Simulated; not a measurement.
# NO+ (triplet): one geometry, many settings at distance N1–O2 = 1.512 Å

What do other methods and options give for NO+ (triplet) at this geometry, and how long do they take?

Method: the settings change from run to run; program: unnamed code, Gaussian basis.

32 further runs of the same task are left out: 3 for a known fault of the program, 27 that didn't finish, 2 set aside as unsound or not needed. Runs told in other sessions of the task aren't counted.

**1. The geometry**

The geometry derives from a PBE0/def2-TZVP stationary point (not a proven minimum). One bond is set to the value named and the two fragments are kept rigid.

2 atoms, charge 1, spin multiplicity 3.

Atoms are counted from 1 here; the program's logs count them from 0.

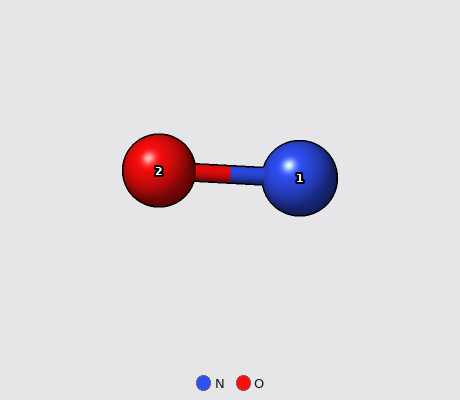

The structure; nitrogen blue, oxygen red; atoms are numbered from 1 in the order of the file.

**2. NEVPT4(SD)(10,7)/6-31G**

in.yaml

```yaml
crystal:
  periodic: [false, false, false]
  atoms:
    - {symbol: N, position_ang: [0.000000, 0.000000, 0.000000]}
    - {symbol: O, position_ang: [0.000000, 0.000000, 1.512000]}
basis:
  gaussian: {orbitals: 6-31G}
total_charge: 1
magnetization: {spin_polarized: false, initial_magnetization: 2}
hamiltonian: {pseudopotentials: {relativity: scalar}}
correlation: {method: fic_nevpt4_sd, electrons: outside_noble_gas, active_space: {window: {electrons: 10, orbitals: 7}}}
```

The run is started by

```bash
$ dft run in.yaml --threads 1 --pin off --events-out ev --progress --plain --max-ram 2393MiB
```

What it wrote:

```text
Functional definition: HF
  name "HF"
  cite "Fock, Z. Phys. 61, 126 (1930) doi:10.1007/BF01340294"
  parent pbe
  exchange = exact_x
  correlation = 0
210 factors; integrals over basis functions are off by at most 9.4e-5 eV
mean field evaluation 1: about -3498.0577 eV, gradient 3.1e1 eV
mean field evaluation 2: about -3498.0655 eV, gradient 3.1e1 eV
mean field evaluation 4: about -3500.4983 eV, gradient 8.2e0 eV
mean field evaluation 8: about -3501.2074 eV, gradient 2.2e-1 eV
mean field evaluation 16: about -3501.2813 eV, gradient 7.5e-1 eV
mean field evaluation 32: about -3501.1814 eV, gradient 9.4e-1 eV
mean field evaluation 64: about -3500.8899 eV, gradient 2.8e-2 eV
mean field evaluation 96: about -3495.3593 eV, gradient 1.3e1 eV
mean field evaluation 128: about -3501.5076 eV, gradient 4.3e0 eV
mean field evaluation 160: about -3500.8705 eV, gradient 1.9e-1 eV
mean field -3501.67306823 eV, -128.6841117383 hartree, gradient 1.9e-6 eV, S^2 2.000000; 13 other end points of the search recorded, 0 dependent functions left out
reference -3501.67306823 eV, -128.6841117383 hartree; 8, 6 occupied and 10, 12 virtual orbitals, 210 factors
state -3504.39111344 eV, -128.7839980574 hartree
state -3504.39111344 eV, -128.7839980574 hartree; corrected -3508.33555084 eV, -128.9289534581 hartree
state -3503.58589775 eV, -128.7544069265 hartree
state -3503.58589775 eV, -128.7544069265 hartree; corrected -3506.79249809 eV, -128.8722473155 hartree
state -3504.39111344 eV, -128.7839980574 hartree; corrected -3508.33555084 eV, -128.9289534581 hartree
the orbitals are reached from a further start. From the first start the search ends at -3503.58584633 eV, -128.7544050370 hartree
Total energy: -3508.33555084 eV, -128.9289534581 hartree
Relativity: scalar
```

Run time: 1.8 s. Hardware: 1 thread of AMD EPYC 7B13, shared host.

From the report: 113 determinants; active occupations 2.00, 2.00, 2.00, 1.29, 1.29, 0.71, 0.71.

**3. CCSD on ROHF/cc-pVTZ**

in.yaml

```yaml
crystal:
  periodic: [false, false, false]
  atoms:
    - {symbol: N, position_ang: [0.000000, 0.000000, 0.000000]}
    - {symbol: O, position_ang: [0.000000, 0.000000, 1.512000]}
basis:
  gaussian: {orbitals: cc-pVTZ}
total_charge: 1
magnetization: {spin_polarized: false, initial_magnetization: 2}
correlation: {method: ccsd, electrons: outside_noble_gas}
```

Launched as before.

What it wrote (excerpt; [...] marks lines left out):

```text
Functional definition: HF
  name "HF"
  cite "Fock, Z. Phys. 61, 126 (1930) doi:10.1007/BF01340294"
  parent pbe
[...]
367 factors; integrals over basis functions are off by at most 1.2e-3 eV
[...]
mean field -3502.10333303 eV, -128.6999236779 hartree, gradient 5.9e-6 eV, S^2 2.000000; 13 other end points of the search recorded, 0 dependent functions left out
[...]
determinant -3502.10333303 eV, -128.6999236779 hartree, with singles and doubles -3512.47676040 eV, -129.0811401024 hartree
determinant -3501.58853891 eV, -128.6810053429 hartree, with singles and doubles -3511.59788534 eV, -129.0488420398 hartree
determinant -3501.16265827 eV, -128.6653545183 hartree, with singles and doubles -3511.41532336 eV, -129.0421330106 hartree
determinant -3499.36359040 eV, -128.5992399935 hartree, with singles and doubles -3509.93776307 eV, -128.9878336714 hartree
determinant -3499.11073666 eV, -128.5899477899 hartree, with singles and doubles -3510.61266477 eV, -129.0126358516 hartree
determinant -3498.60487150 eV, -128.5713575879 hartree, with singles and doubles -3510.31945285 eV, -129.0018605124 hartree
unrestricted determinant -3503.61403897 eV, -128.7554410973 hartree, S^2 2.9398
2 core orbitals not correlated: weight in the atoms' cores, before any rotation towards them, 1.000 or more for the frozen orbitals, at most 0.000 for the correlated occupied ones
reference -3502.10333303 eV, -128.6999236779 hartree; 6, 4 occupied and 52, 54 virtual orbitals, 367 factors
second order -9.09535720 eV of doubles, -0.18720884 eV of singles
cycle   1  -10.28077921 eV  change   -9.5e-1 eV  update   2.4e-2
[...]
cycle  13  -10.34008986 eV  change   -4.5e-6 eV  update   7.6e-6
WARN: the results are in doubt because among natural orbitals full CI differs from the method by -0.739 eV
Total energy: -3512.44342288 eV, -129.0799149713 hartree
In doubt: among natural orbitals full CI differs from the method by -0.739 eV
```

Wall time 6.5 s (1 thread of AMD EPYC 7B13, shared host).

From the report: correlation -10.3401 eV; T1 0.085; largest double amplitude 0.16. Mind the lines of doubt at the end of the log.

**4. NEVPT4(SD)(8,7)/6-31G**

in.yaml

```yaml
crystal:
  periodic: [false, false, false]
  atoms:
    - {symbol: N, position_ang: [0.000000, 0.000000, 0.000000]}
    - {symbol: O, position_ang: [0.000000, 0.000000, 1.512000]}
basis:
  gaussian: {orbitals: 6-31G}
total_charge: 1
magnetization: {spin_polarized: false, initial_magnetization: 2}
hamiltonian: {pseudopotentials: {relativity: none}}
correlation: {method: fic_nevpt4_sd, electrons: outside_noble_gas, active_space: {window: {electrons: 8, orbitals: 7}, states: [{multiplicity: 3, weights: [1, 1, 1, 1]}, {multiplicity: 5, weights: [1]}]}}
```

The command is unchanged.

What it wrote (excerpt; [...] marks lines left out):

```text
Functional definition: HF
  name "HF"
  cite "Fock, Z. Phys. 61, 126 (1930) doi:10.1007/BF01340294"
  parent pbe
[...]
337 factors; integrals over basis functions are off by at most 3.8e-8 eV
[...]
mean field -3499.58287186 eV, -128.6072984385 hartree, gradient 2.3e-6 eV, S^2 2.000000; 13 other end points of the search recorded, 0 dependent functions left out
reference -3499.58287186 eV, -128.6072984385 hartree; 8, 6 occupied and 10, 12 virtual orbitals, 337 factors
state -3504.41005291 eV, -128.7846940701 hartree
state -3502.79568392 eV, -128.7253671039 hartree
state -3502.79568392 eV, -128.7253671039 hartree
state -3502.04856436 eV, -128.6979109663 hartree
state -3504.41005291 eV, -128.7846940701 hartree; corrected -3506.82680801 eV, -128.8735081817 hartree
state -3502.79568392 eV, -128.7253671039 hartree; corrected -3505.27463755 eV, -128.8164669696 hartree
state -3502.79568392 eV, -128.7253671039 hartree; corrected -3505.27463755 eV, -128.8164669696 hartree
state -3502.04856436 eV, -128.6979109663 hartree; corrected -3504.78473222 eV, -128.7984632807 hartree
state -3502.07747938 eV, -128.6989735738 hartree
state -3502.07747938 eV, -128.6989735738 hartree; corrected -3504.51176754 eV, -128.7884320137 hartree
Total energy: -3505.33451657 eV, -128.8186674831 hartree
```

It took 4.1 s on 1 thread of AMD EPYC 7B13, shared host.

From the report: 321 determinants; active occupations (of the averaged states) 1.98, 1.89, 1.34, 1.34, 0.67, 0.67, 0.11.

**5. BCCD(T) on ROHF/6-31++G****

in.yaml

```yaml
crystal:
  periodic: [false, false, false]
  atoms:
    - {symbol: N, position_ang: [0.000000, 0.000000, 0.000000]}
    - {symbol: O, position_ang: [0.000000, 0.000000, 1.512000]}
basis:
  gaussian: {orbitals: "6-31++G**"}
total_charge: 1
magnetization: {spin_polarized: false, initial_magnetization: 2}
correlation: {method: bccd_t, electrons: outside_noble_gas}
accuracy: high
```

The command is unchanged.

What it wrote (excerpt; [...] marks lines left out):

```text
Functional definition: HF
  name "HF"
  cite "Fock, Z. Phys. 61, 126 (1930) doi:10.1007/BF01340294"
  parent pbe
[...]
625 factors; integrals over basis functions are off by at most 3.0e-9 eV
[...]
mean field -3500.87013113 eV, -128.6546043440 hartree, gradient 5.7e-8 eV, S^2 2.000000; 16 other end points of the search recorded, 0 dependent functions left out
[...]
determinant -3500.87013113 eV, -128.6546043440 hartree, with singles and doubles -3509.45969194 eV, -128.9702648817 hartree
determinant -3500.35699577 eV, -128.6357469674 hartree, with singles and doubles -3508.55952654 eV, -128.9371844133 hartree
determinant -3499.92800147 eV, -128.6199817175 hartree, with singles and doubles -3508.38686132 eV, -128.9308390833 hartree
determinant -3498.10320637 eV, -128.5529217345 hartree, with singles and doubles -3507.04970517 eV, -128.8816995013 hartree
determinant -3497.85749188 eV, -128.5438918935 hartree, with singles and doubles -3507.59108380 eV, -128.9015947990 hartree
unrestricted determinant -3502.32171275 eV, -128.7079489848 hartree, S^2 2.9382
2 core orbitals not correlated: weight in the atoms' cores, before any rotation towards them, 1.000 or more for the frozen orbitals, at most 0.000 for the correlated occupied ones
reference -3500.87013113 eV, -128.6546043440 hartree; 6, 4 occupied and 30, 32 virtual orbitals, 625 factors
second order -7.25922556 eV of doubles, -0.15629602 eV of singles
cycle   1  -8.27842048 eV  change    2.1e-1 eV  update   9.7e-2
[...]
cycle  42  -8.58538158 eV  change   6.4e-11 eV  update  5.1e-10
perturbative correction -0.79106016 eV, -0.0290709248 hartree
WARN: the results are in doubt because among natural orbitals full CI differs from the method by -0.221 eV
Total energy: -3510.24657287 eV, -128.9991822225 hartree
In doubt: among natural orbitals full CI differs from the method by -0.221 eV
```

Run time: 8 s. Hardware: 1 thread of AMD EPYC 7B13, shared host.

From the report: correlation -9.3764 eV; largest double amplitude 0.19. Mind the lines of doubt at the end of the log.

**6. CISD/def2-SVP**

in.yaml

```yaml
crystal:
  periodic: [false, false, false]
  atoms:
    - {symbol: N, position_ang: [0.000000, 0.000000, 0.000000]}
    - {symbol: O, position_ang: [0.000000, 0.000000, 1.512000]}
basis:
  gaussian: {orbitals: def2-SVP}
total_charge: 1
magnetization: {spin_polarized: false, initial_magnetization: 2}
correlation: {active_space: {ras: {orbitals: [4, 2, 20], electrons: 10, max_holes: 2, max_particles: 2}, fixed_orbitals: true}}
accuracy: high
```

The command is unchanged.

What it wrote (excerpt; [...] marks lines left out):

```text
Functional definition: HF
  name "HF"
  cite "Fock, Z. Phys. 61, 126 (1930) doi:10.1007/BF01340294"
  parent pbe
[...]
521 factors; integrals over basis functions are off by at most 3.1e-9 eV
[...]
mean field -3497.50944793 eV, -128.5311015145 hartree, gradient 5.9e-9 eV, S^2 2.000000; 14 other end points of the search recorded, 0 dependent functions left out
reference -3497.50944793 eV, -128.5311015145 hartree; 8, 6 occupied and 20, 22 virtual orbitals, 521 factors
state -3505.56173629 eV, -128.8270176534 hartree
Total energy: -3505.56173629 eV, -128.8270176534 hartree
```

Wall time 1.2 s (1 thread of AMD EPYC 7B13, shared host).

From the report: 16,084 determinants.

**7. MRCISD+Q(relaxed)(4,7)/6-31G**

in.yaml

```yaml
crystal:
  periodic: [false, false, false]
  atoms:
    - {symbol: N, position_ang: [0.000000, 0.000000, 0.000000]}
    - {symbol: O, position_ang: [0.000000, 0.000000, 1.512000]}
basis:
  gaussian: {orbitals: 6-31G}
total_charge: 1
magnetization: {spin_polarized: false, initial_magnetization: 2}
correlation: {method: fic_mrcisd_q_relaxed, electrons: valence, active_space: {window: {electrons: 4, orbitals: 7}}}
```

The command is unchanged.

What it wrote (excerpt; [...] marks lines left out):

```text
Functional definition: HF
  name "HF"
  cite "Fock, Z. Phys. 61, 126 (1930) doi:10.1007/BF01340294"
  parent pbe
[...]
210 factors; integrals over basis functions are off by at most 9.4e-5 eV
[...]
mean field -3499.58279797 eV, -128.6072957231 hartree, gradient 1.6e-6 eV, S^2 2.000000; 13 other end points of the search recorded, 0 dependent functions left out
reference -3499.58279797 eV, -128.6072957231 hartree; 8, 6 occupied and 10, 12 virtual orbitals, 210 factors
state -3502.44460456 eV, -128.7124651752 hartree
contracted CI cycle   1: correlation 0.00000000 eV, 0.0000000000 hartree, residual 1.59e1 eV
contracted CI cycle   2: correlation -3.52249262 eV, -0.1294492163 hartree, residual 3.90e0 eV
contracted CI cycle   3: correlation -3.88017858 eV, -0.1425939329 hartree, residual 2.18e0 eV
contracted CI cycle   4: correlation -3.98457451 eV, -0.1464304125 hartree, residual 1.32e0 eV
[...]
contracted CI cycle  16: correlation -3.30027835 eV, -0.1212829925 hartree, residual 1.09e-2 eV
contracted CI cycle  17: correlation -3.30028051 eV, -0.1212830718 hartree, residual 7.23e-3 eV
contracted CI cycle  18: correlation -3.30028167 eV, -0.1212831144 hartree, residual 4.55e-3 eV
contracted CI cycle  19: correlation -3.30028217 eV, -0.1212831328 hartree, residual 2.63e-3 eV
contracted CI cycle  20: correlation -3.30028231 eV, -0.1212831377 hartree, residual 1.38e-3 eV
contracted CI cycle  21: correlation -3.30028233 eV, -0.1212831387 hartree, residual 7.87e-4 eV
contracted CI cycle  22: correlation -3.30028234 eV, -0.1212831391 hartree, residual 3.50e-4 eV
state -3501.48670874 eV, -128.6772631533 hartree; corrected -3505.23657644 eV, -128.8150682494 hartree
state -3501.49170788 eV, -128.6774468684 hartree; corrected -3506.98604747 eV, -128.8793601241 hartree
WARN: the results are in doubt because another end's mean lies 0.953 eV lower, and its corrected mean 0.074 eV higher
Total energy: -3506.98604747 eV, -128.8793601241 hartree
In doubt: another end's mean lies 0.953 eV lower, and its corrected mean 0.074 eV higher
```

Wall time 5.5 s (1 thread of AMD EPYC 7B13, shared host).

From the report: 225 determinants; active occupations 1.89, 1.00, 0.99, 0.11, 0.00, 0.00, 0.00. The program marks this result as in doubt; its last lines say why.

**8. All runs side by side**

 † marks a result that the program doubts.

```csv
level,correlated,functions,energy (eV),time
"NEVPT4(SD)(10,7)/6-31G (relativity set)",outside noble gas,18,-3508.3356,1.8 s
CCSD on ROHF/cc-pVTZ †,outside noble gas,60,-3512.4434,6.5 s
"NEVPT4(SD)(8,7)/6-31G (mean of several states)",outside noble gas,18,-3505.3345,4.1 s
BCCD(T) on ROHF/6-31++G** †,outside noble gas,38,-3510.2466,8 s
CISD/def2-SVP,outside noble gas,28,-3505.5617,1.2 s
"MRCISD+Q(relaxed)(4,7)/6-31G †",valence,18,-3506.9860,5.5 s
```

**9. Outcome**

| quantity | value |
| --- | --- |
| runs | 6 |
| quickest | CISD/def2-SVP, 1.2 s |
| slowest | BCCD(T) on ROHF/6-31++G** †, 8 s |

What this shows: Total energies in different bases, with other cores or another treatment of relativity can't be set against each other. BCCD(T) on ROHF/6-31++G** † took 6 times as long as CISD/def2-SVP; the jobs differ in more than the method.
